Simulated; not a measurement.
# Atomic calculation for Mg³⁺

System: the Mg³⁺ ion in the configuration [He] 2s2 2p5 (high spin).
Method: scalar-relativistic Kohn-Sham, PBEsol, spin-polarised, spherical densities, point nucleus (the in-house radial solver).

## Input file
```
Z 12
configuration [He] 2s2 2p5 3s0 3p0 3d0
relativity scalar-relativistic
functional pbe_sol,pbe_sol
spin polarised
nucleus point
c 137.035999084
```

Energies in input and log are in hartree, lengths in bohr.

Hardware: 1 CPU thread, shared host.

The run was one of a batch that the task file lists, launched with:
```bash
python <driver script> task.json out
```

## The program's output
```
1s      1   1.0000         -48.31099334
2s      1   1.0000          -4.77356689
2p      1   3.0000          -3.57806333
3s      1   0.0000          -1.14345233
3p      1   0.0000          -0.90021440
3d      1   0.0000          -0.60314197
1s      2   1.0000         -48.26232220
2s      2   1.0000          -4.67800496
2p      2   2.0000          -3.47409549
3s      2   0.0000          -1.12807252
3p      2   0.0000          -0.88635642
3d      2   0.0000          -0.59520937
Etot -196.05261726740235
Ekin 196.3027624502834
Encl -454.5226857554642
Eh 76.75313545695141
Exc -14.585829419172999
err 1.832247904686491e-09
it 14
```

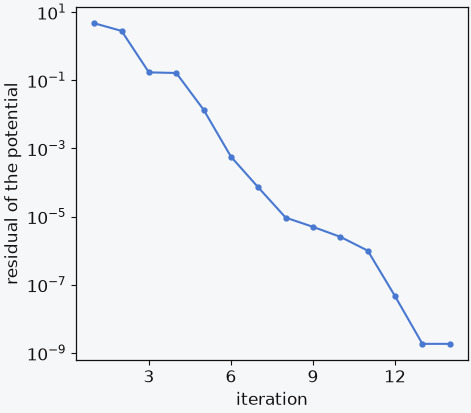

Figure 1. Convergence: residual of the potential against the iteration. The residual falls almost steadily, with no more than small rises or pauses. It goes from 4.7 to 1.8×10⁻⁹ in 14 steps.

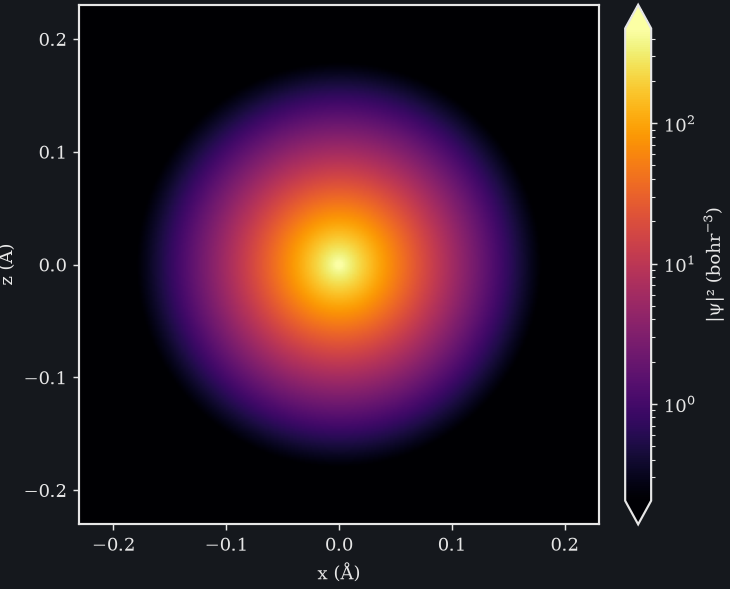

Figure 2. One occupied orbital of up spin is shown. In the xz plane through the nucleus, the colour gives |ψ|² on a logarithmic scale. (1 bohr = 0.529 Å.) The radial function comes from the spherical calculation and is multiplied by a real spherical harmonic; the overall sign is chosen so that the largest lobe of P(r) is positive; at the scalar-relativistic level it is the large component. It is 1s of up spin. It has no angular node and no radial node. The maximum of P² lies at 0.0852 bohr, ⟨r⟩ = 0.131 bohr, 90 % of the charge lies within 0.234 bohr, and the eigenvalue is −1315 eV, with 1 electron in the shell for this spin.

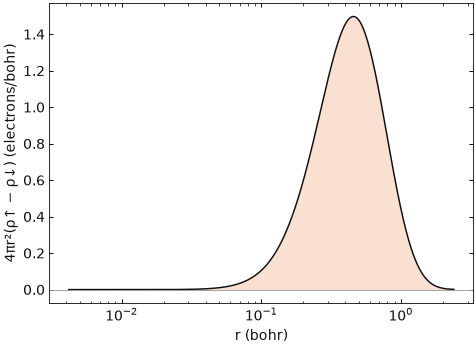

Figure 3. The radial spin density. The curve integrates to 1 unpaired electron, held by 2p (+1). Its largest value, 1.50 electrons/bohr, lies near r = 0.45 bohr. Regions of the opposite sign are negligible.

## Results in brief

| quantity | value |
| --- | --- |
| outcome | converged |
| total energy | −196.052617 hartree |
| kinetic energy | 196.302762 hartree |
| electron–nucleus energy | −454.522686 hartree |
| Hartree energy | 76.753135 hartree |
| exchange–correlation energy | −14.585829 hartree |
| radius at density 0.001 e/bohr³ | 2.04 bohr |
| SCF iterations | 14 |

The run behind this took 0.11 s (wall time) on one thread (processor not recorded).
